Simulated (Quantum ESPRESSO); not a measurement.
# CaS (Oldhamite): modes at Γ and the response to a field, part 2 of 2

Aim: the zone-centre modes of CaS (Oldhamite).

Quantum ESPRESSO 7.5; DFT LDA, scalar-relativistic, plane waves, PseudoDojo norm-conserving pseudopotentials.

So far. Step 2 (A probe with smearing): A gap of 2.1 eV opens on this mesh, so the crystal is taken as an insulator; the start stands at -3.9 GPa. Step 4 (Self-consistent run for the response): The cell stands at -0.0030 GPa, close enough for phonons. The relaxed cell has a = 5.562 Å (conventional setting).

The database entry behind the starting cell differs from later determinations by our own check (0.1 to 0.3 % short, probably kX units), so it need not match the best structure at ambient conditions.

## (5) Zone-centre response

At q = 0 one unit cell holds all displacements; symmetry groups them into irreducible representations that are solved one by one. The response to a field gives ε∞ and the Born charges, which polar modes need.

ph.in

```
phonons
&INPUTPH
  prefix = 'x'
  outdir = './tmp'
  fildyn = 'g.dyn'
  tr2_ph = 1.0d-18
  epsil  = .true.
/
0.000000000000 0.000000000000 0.000000000000
```

Command:

```sh
> OMP_NUM_THREADS=1 mpirun -n 4 ph.x -nk 4 -in ph.in > ph.out
```

Output:

```text
[banners, grids, parts of the stress and lines that vanish by symmetry left out]
[banner, memory and clock lines left out]
Program PHONON v.7.5

     ./tmp/x.save/

     IMPORTANT: XC functional enforced from input :
     Exchange-correlation= PW
                           (   1   4   0   0   0   0   0)
     Any further DFT definition will be discarded
     Please, verify this is what you really want

     G-vector sticks info

     Reading collected, re-writing distributed wavefunctions in ./tmp/

     Number and degeneracy of irreps per q-point
       N         xq(1)         xq(2)         xq(3)   N irreps
       1   0.000000000   0.000000000   0.000000000       2
        3   3

     Calculation of q =    0.0000000   0.0000000   0.0000000

     phonons

     bravais-lattice index     =            0
     lattice parameter (alat)  =       7.4324  a.u.
     unit-cell volume          =     290.3197 (a.u.)^3
     number of atoms/cell      =            2
     number of atomic types    =            2
     kinetic-energy cut-off    =      72.0000  Ry
     charge density cut-off    =     288.0000  Ry
     convergence threshold     =      1.0E-18
     beta                      =       0.7000
     number of iterations used =            4
     Exchange-correlation= PW
                           (   1   4   0   0   0   0   0)

     celldm(1)=    7.43242  celldm(2)=    0.00000  celldm(3)=    0.00000
     celldm(4)=    0.00000  celldm(5)=    0.00000  celldm(6)=    0.00000

     crystal axes: (cart. coord. in units of alat)
               a(1) = (  0.0000  0.7071  0.7071 )
               a(2) = (  0.7071  0.0000  0.7071 )
               a(3) = (  0.7071  0.7071  0.0000 )

     reciprocal axes: (cart. coord. in units 2 pi/alat)
               b(1) = ( -0.7071  0.7071  0.7071 )
               b(2) = (  0.7071 -0.7071  0.7071 )
               b(3) = (  0.7071  0.7071 -0.7071 )

     Atoms inside the unit cell:

     Cartesian axes

     site n.  atom      mass           positions (alat units)
        1  Ca     40.0780   tau(    1) = (    0.00000    0.00000    0.00000  )
        2  S      32.0600   tau(    2) = (    0.70711    0.70711    0.70711  )

     Computing dynamical matrix for
                    q = (   0.0000000   0.0000000   0.0000000 )

     49 Sym.Ops. (with q -> -q+G )

     G cutoff =  402.9895  (  23973 G-vectors)     FFT grid: ( 45, 45, 45)
     number of k points=    29
                       cart. coord. in units 2pi/alat
        k(    1) = (   0.0000000   0.0000000   0.0000000), wk =   0.0039062
        k(    2) = (   0.0883883   0.0883883  -0.0883883), wk =   0.0312500
        k(    3) = (   0.1767767   0.1767767  -0.1767767), wk =   0.0312500
        [... further k-points left out ...]

     PseudoPot. # 1 for Ca read from file:
     ./pseudo/Ca.upf
     Pseudo is Norm-conserving + core correction, Zval = 10.0
     Using radial grid of 1724 points,  6 beta functions with:
                l(1) =   0
                l(2) =   0
                l(3) =   1
                l(4) =   1
                l(5) =   2
                l(6) =   2

     PseudoPot. # 2 for S  read from file:
     ./pseudo/S.upf
     Pseudo is Norm-conserving + core correction, Zval =  6.0
     Using radial grid of 1132 points,  6 beta functions with:
                l(1) =   0
                l(2) =   0
                l(3) =   1
                l(4) =   1
                l(5) =   2
                l(6) =   2

     Mode symmetry, O_h (m-3m)  point group:

     Electric field:
     Dielectric constant
     Born effective charges as d Force / d E

     Atomic displacements:
     There are    2 irreducible representations

     Representation     1      3 modes -  To be done

     Representation     2      3 modes -  To be done

     Alpha used in Ewald sum =   2.8000

     Electric Fields Calculation

      iter #   1   av.it.:   8.0
      thresh= 1.000E-02 alpha_mix =  0.700 |ddv_scf|^2 =  1.722E-07

      iter #   2   av.it.:  14.2
      thresh= 4.149E-05 alpha_mix =  0.700 |ddv_scf|^2 =  2.270E-08

      iter #   3   av.it.:  13.6
      thresh= 1.507E-05 alpha_mix =  0.700 |ddv_scf|^2 =  1.781E-10

      iter #   4   av.it.:  14.4
      thresh= 1.335E-06 alpha_mix =  0.700 |ddv_scf|^2 =  1.530E-11

      iter #   5   av.it.:  14.3
      thresh= 3.911E-07 alpha_mix =  0.700 |ddv_scf|^2 =  2.227E-13

      iter #   6   av.it.:  13.8
      thresh= 4.719E-08 alpha_mix =  0.700 |ddv_scf|^2 =  7.471E-16

      iter #   7   av.it.:  14.0
      thresh= 2.733E-09 alpha_mix =  0.700 |ddv_scf|^2 =  3.293E-17

      iter #   8   av.it.:  14.1
      thresh= 5.739E-10 alpha_mix =  0.700 |ddv_scf|^2 =  4.191E-20

     End of electric fields calculation

          Dielectric constant in cartesian axis

          (       5.424893844      -0.000000000      -0.000000000 )
          (      -0.000000000       5.424893844       0.000000000 )
          (      -0.000000000       0.000000000       5.424893844 )

          Effective charges (d Force / dE) in cartesian axis without acoustic sum rule applied (asr)

           atom    1  Ca    Mean Z*:        2.35704
      Ex  (        2.35704        0.00000       -0.00000 )
      Ey  (        0.00000        2.35704       -0.00000 )
      Ez  (       -0.00000       -0.00000        2.35704 )
           atom    2  S     Mean Z*:       -2.36082
      Ex  (       -2.36082       -0.00000        0.00000 )
      Ey  (        0.00000       -2.36082        0.00000 )
      Ez  (        0.00000        0.00000       -2.36082 )

          Effective charges Sum: Mean:       -0.00378
             -0.00378        0.00000       -0.00000
              0.00000       -0.00378        0.00000
             -0.00000       -0.00000       -0.00378

          Effective charges (d Force / dE) in cartesian axis with asr applied:
           atom    1  Ca    Mean Z*:        2.35893
      E*x (        2.35893        0.00000       -0.00000 )
      E*y (       -0.00000        2.35893       -0.00000 )
      E*z (       -0.00000       -0.00000        2.35893 )
           atom    2  S     Mean Z*:       -2.35893
      E*x (       -2.35893       -0.00000        0.00000 )
      E*y (        0.00000       -2.35893        0.00000 )
      E*z (        0.00000        0.00000       -2.35893 )

     Representation #   1 modes #   1   2   3

     Self-consistent Calculation

      iter #   1   av.it.:   7.0
      thresh= 1.000E-02 alpha_mix =  0.700 |ddv_scf|^2 =  1.345E-07

      iter #   2   av.it.:  14.2
      thresh= 3.667E-05 alpha_mix =  0.700 |ddv_scf|^2 =  2.146E-08

      iter #   3   av.it.:  14.2
      thresh= 1.465E-05 alpha_mix =  0.700 |ddv_scf|^2 =  2.128E-10

      iter #   4   av.it.:  14.4
      thresh= 1.459E-06 alpha_mix =  0.700 |ddv_scf|^2 =  1.114E-11

      iter #   5   av.it.:  14.4
      thresh= 3.337E-07 alpha_mix =  0.700 |ddv_scf|^2 =  1.384E-13

      iter #   6   av.it.:  14.2
      thresh= 3.721E-08 alpha_mix =  0.700 |ddv_scf|^2 =  5.574E-16

[...]
End of self-consistent calculation

     Convergence has been achieved

     Representation #   2 modes #   4   5   6

     Self-consistent Calculation

[...]
iter #   2   av.it.:  15.0
      thresh= 9.500E-05 alpha_mix =  0.700 |ddv_scf|^2 =  1.672E-07

      iter #   3   av.it.:  14.7
      thresh= 4.089E-05 alpha_mix =  0.700 |ddv_scf|^2 =  1.143E-09

      iter #   4   av.it.:  14.7
      thresh= 3.381E-06 alpha_mix =  0.700 |ddv_scf|^2 =  4.545E-11

      iter #   5   av.it.:  14.8
      thresh= 6.741E-07 alpha_mix =  0.700 |ddv_scf|^2 =  9.069E-13

      iter #   6   av.it.:  14.6
      thresh= 9.523E-08 alpha_mix =  0.700 |ddv_scf|^2 =  1.370E-15

      iter #   7   av.it.:  14.2
      thresh= 3.701E-09 alpha_mix =  0.700 |ddv_scf|^2 =  5.398E-17

      iter #   8   av.it.:  14.5
      thresh= 7.347E-10 alpha_mix =  0.700 |ddv_scf|^2 =  1.241E-20

     End of self-consistent calculation

     Convergence has been achieved

     Number of q in the star =    1
     List of q in the star:
          1   0.000000000   0.000000000   0.000000000

          Dielectric constant in cartesian axis

          (       5.424893844      -0.000000000      -0.000000000 )
          (      -0.000000000       5.424893844       0.000000000 )
          (      -0.000000000       0.000000000       5.424893844 )

          Effective charges (d Force / dE) in cartesian axis without acoustic sum rule applied (asr)

           atom    1  Ca    Mean Z*:        2.35704
      Ex  (        2.35704        0.00000       -0.00000 )
      Ey  (        0.00000        2.35704       -0.00000 )
      Ez  (       -0.00000       -0.00000        2.35704 )
           atom    2  S     Mean Z*:       -2.36082
      Ex  (       -2.36082       -0.00000        0.00000 )
      Ey  (        0.00000       -2.36082        0.00000 )
      Ez  (        0.00000        0.00000       -2.36082 )

          Effective charges Sum: Mean:       -0.00378
             -0.00378        0.00000       -0.00000
              0.00000       -0.00378        0.00000
             -0.00000       -0.00000       -0.00378

          Effective charges (d Force / dE) in cartesian axis with asr applied:
           atom    1  Ca    Mean Z*:        2.35893
      E*x (        2.35893        0.00000       -0.00000 )
      E*y (       -0.00000        2.35893       -0.00000 )
      E*z (       -0.00000       -0.00000        2.35893 )
           atom    2  S     Mean Z*:       -2.35893
      E*x (       -2.35893       -0.00000        0.00000 )
      E*y (        0.00000       -2.35893        0.00000 )
      E*z (        0.00000        0.00000       -2.35893 )

     Diagonalizing the dynamical matrix

     q = (    0.000000000   0.000000000   0.000000000 )

 **************************************************************************
     freq (    1) =       0.029902 [THz] =       0.997429 [cm-1]
     freq (    2) =       0.029902 [THz] =       0.997429 [cm-1]
     freq (    3) =       0.029902 [THz] =       0.997429 [cm-1]
     freq (    4) =       7.272334 [THz] =     242.578961 [cm-1]
     freq (    5) =       7.272334 [THz] =     242.578961 [cm-1]
     freq (    6) =       7.272334 [THz] =     242.578961 [cm-1]
 **************************************************************************

     Mode symmetry, O_h (m-3m)  point group:

     freq (   1-   3) =          1.0  [cm-1]   --> T_1u G_15  G_4- I
     freq (   4-   6) =        242.6  [cm-1]   --> T_1u G_15  G_4- I
```

Elapsed: 4.3 min, on 4 MPI ranks of AMD EPYC (Zen 3), shared host.

This step gave:

```yaml
miss_of_the_charge_sum_rule: 0.003780 e
largest_acoustic_frequency_at_the_zone_centre_before_the_sum_rule: 1 cm⁻¹
highest_optical_zone_centre_mode_no_lo_to_term: 242.6 cm⁻¹
lowest_optical_zone_centre_mode: 242.6 cm⁻¹
mean_high_frequency_dielectric_constant: 5.425
largest_born_charge_in_size_third_of_the_trace: 2.361 e
```

Born charge (rows field, columns displacement), before the sum rule (e), principal values of the symmetric part by kind of site:

```csv
atom,atoms with these values,low,middle,high,mean
Ca1,1,2.36,2.36,2.36,2.36
S2,1,-2.36,-2.36,-2.36,-2.36
```

In full for S2:

```
-2.36  0.00  0.00
 0.00 -2.36  0.00
 0.00  0.00 -2.36
```

High-frequency dielectric tensor:

```
5.42 0.00 0.00
0.00 5.42 0.00
0.00 0.00 5.42
```

The acoustic modes at Γ come out as far as 1.0 cm⁻¹ from zero, where they should vanish, a small numerical error; the Born charges miss their sum rule by 0.0038 e, which is good.

## (6) Zone-centre analysis

A rigid shift of the crystal must cost nothing, but grids and finite bases break this; the acoustic sum rule is imposed before the matrix is diagonalised again. With Born charges the intensities follow, and the static dielectric tensor.

dynmat.in

```
&INPUT
  fildyn = 'g.dyn'
  asr    = 'simple'
  fileig = 'dynmat.eig'
  lperm  = .true.
/
```

Command:

```sh
> dynmat.x -in dynmat.in > dynmat.out
```

Output:

```text
[banner, memory and clock lines left out]
Program DYNMAT v.7.5

     Reading Dynamical Matrix from file g.dyn
     ...Force constants read
     ...epsilon and Z* read
     A direction for q was not specified:TO-LO splitting will be absent

     Polarizability (A^3 units)
     multiply by 0.404046 for Clausius-Mossotti correction
        15.148616   -0.000000   -0.000000
        -0.000000   15.148616    0.000000
        -0.000000    0.000000   15.148616

     IR activities are in (D/A)^2/amu units

# mode   [cm-1]    [THz]      IR
    1     -0.00   -0.0000    0.0000
    2     -0.00   -0.0000    0.0000
    3     -0.00   -0.0000    0.0000
    4    242.58    7.2723    7.2076
    5    242.58    7.2723    7.2076
    6    242.58    7.2723    7.2076

Electronic dielectric permittivity tensor (relative, adimensional)
         5.424894   -0.000000   -0.000000
        -0.000000    5.424894    0.000000
        -0.000000    0.000000    5.424894

 ... with zone-center polar mode contributions
        11.497365    0.000000    0.000000
         0.000000   11.497365    0.000000
         0.000000    0.000000   11.497365
```

The job ended after 0.91 s (1 thread).

Numbers from this step:

| Item | Value |
| --- | --- |
| mean static dielectric constant | 11.50 |

Unit eigenvectors of the mass-weighted matrix after the sum rule; no LO-TO term. The modes at Γ (shares of kinetic energy by element, %):

```csv
mode,frequency (cm⁻¹),symmetry,Ca %,S %
1,0.0,acoustic,56,44
2,0.0,acoustic,56,44
3,0.0,acoustic,56,44
4,242.6,T1u,44,56
5,242.6,T1u,44,56
6,242.6,T1u,44,56
```

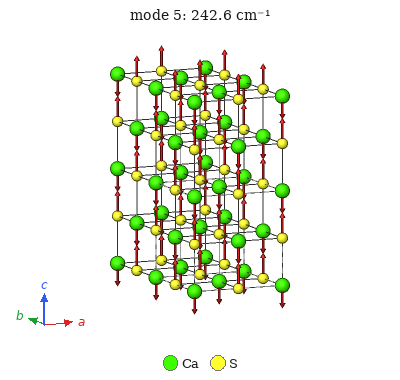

Displacement patterns of mode 5 at Γ; arrows are exaggerated. 1×2×2 conventional cells are drawn. Some periodic images of atoms are drawn too.

Degenerate modes summed, no LO-TO term. Infrared lines, with heights relative to the strongest:

```csv
position (cm⁻¹),lines merged,label,"IR intensity, relative"
243,3,T1u,100
```

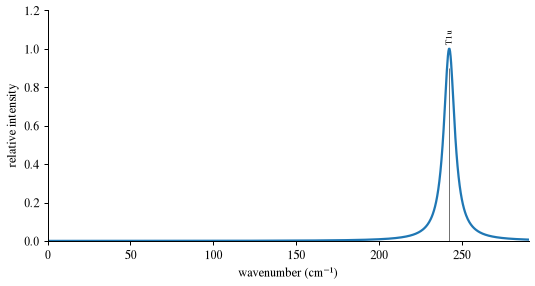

The infrared spectrum, broadened with Lorentzians of width 8 cm⁻¹; bars mark the lines.

Static dielectric tensor (ions relaxed, fixed cell):

```
11.50  0.00  0.00
 0.00 11.50  0.00
 0.00  0.00 11.50
```

The rule moves no optical mode by more than 0.1 cm⁻¹.

## (7) Modes along a direction of q (1 0 0)

A longitudinal polar mode sets up a macroscopic field that stiffens it; the term hangs on the direction from which q goes to zero.

dynmat.in

```
&INPUT
  fildyn = 'g.dyn'
  asr    = 'simple'
  fileig = 'dynmat.eig'
  q(1)   = 1.0
  q(2)   = 0.0
  q(3)   = 0.0
/
```

Command:

```sh
> dynmat.x -in dynmat.in > dynmat.out
```

Output:

```text
[banner, memory and clock lines left out]
Program DYNMAT v.7.5

     Reading Dynamical Matrix from file g.dyn
     ...Force constants read
     ...epsilon and Z* read

     Polarizability (A^3 units)
     multiply by 0.404046 for Clausius-Mossotti correction
        15.148616   -0.000000   -0.000000
        -0.000000   15.148616    0.000000
        -0.000000    0.000000   15.148616

     IR activities are in (D/A)^2/amu units

# mode   [cm-1]    [THz]      IR
    1     -0.00   -0.0000    0.0000
    2     -0.00   -0.0000    0.0000
    3      0.00    0.0000    0.0000
    4    242.58    7.2723    7.2076
    5    242.58    7.2723    7.2076
    6    353.15   10.5870    7.2076
```

It took 0.89 s on 1 thread.

This step gave:

* highest mode moved by the LO-TO term: 353.1 cm⁻¹

Zone-centre frequencies as printed; negative means imaginary. Modes:

```csv
mode,frequency (cm⁻¹)
1,0
2,0
3,0
4,242.6
5,242.6
6,353.1
```

The field moves one mode, from 243 to 353 cm⁻¹; the others stay.

## (8) Outcome

| Quantity | Value |
| --- | --- |
| space group after relaxation | Fm-3m |
| volume per atom | 21.5 Å³ |
| gap on the k-mesh | 1.97 eV |
| highest optical zone-centre mode (no LO-TO term) | 242.6 cm⁻¹ |
| highest mode moved by the LO-TO term | 353.1 cm⁻¹ |
| mean high-frequency dielectric constant | 5.42 |
| largest Born charge in size (third of the trace) | 2.36 e |
| mean static dielectric constant | 11.5 |
| imaginary optical modes at the zone centre (no q mesh in this session) | none |

What this shows: At the LDA level the optical modes of CaS (Oldhamite) at the zone centre (no LO-TO term) lie at 243 cm⁻¹. Along the directions run, the highest mode that the macroscopic field moves lies at 353 cm⁻¹. Lattice motion raises the mean dielectric constant from 5.425 to 11.50. The Born charge of S is -2.361 e against a formal charge of -2, somewhat above it. The Lyddane-Sachs-Teller relation holds: (ωLO/ωTO)² is 2.12 and ε₀/ε∞ is 2.12. Left out of this account: PBE with PseudoDojo NC, since it is gradient-corrected and no frozen-mode check or second program bears its response out; PBEsol with PseudoDojo NC, since it is gradient-corrected and no frozen-mode check or second program bears its response out. What is said of the levels holds for those shown. These are harmonic frequencies at zero temperature: anharmonic shifts and linewidths and thermal expansion are left out.

[Host names and launcher messages were left out of these logs when they were recorded.]

[Logs are printed without paths, hosts, clocks, repeated set-up lines and the standing remarks that a program may print on its own settings, such as how far it seeks lower states.]

[Hosts, paths, dates, database ids (printed as entryN), source tags and the programs' standing remarks are cut or masked in the printed files.]
